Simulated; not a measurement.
# Relaxation around an F vacancy in RaF₂

An F vacancy in RaF₂, a crystal with space group Fm3̄m: neutral, in a supercell of 47 atoms whose total spin moment was set to 1 μB. The atoms were relaxed with PBEsol.

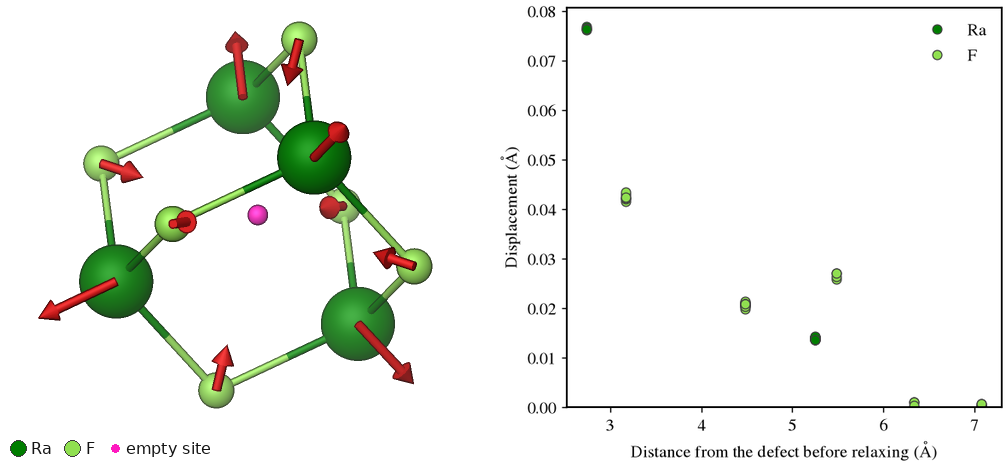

Left: the surroundings of the defect before relaxing, with arrows 20 times as long as the displacements. Right: how far each atom moves.

The nearest neighbours of the empty site are four Ra. Their distance from it grows from 2.74 to 2.82 Å on average. The largest displacement is 0.08 Å; beyond 5.5 Å, half the shortest distance between a defect and its periodic image, no atom moves by more than 0.01 Å.

Cost of the run (relaxation of atoms, PBEsol, spin-polarised, Ra16F31, 47 atoms, k-mesh 1×1×1, cutoff 420 eV): 1.8 min of wall time on 4 threads of Arm Neoverse V1, shared host.
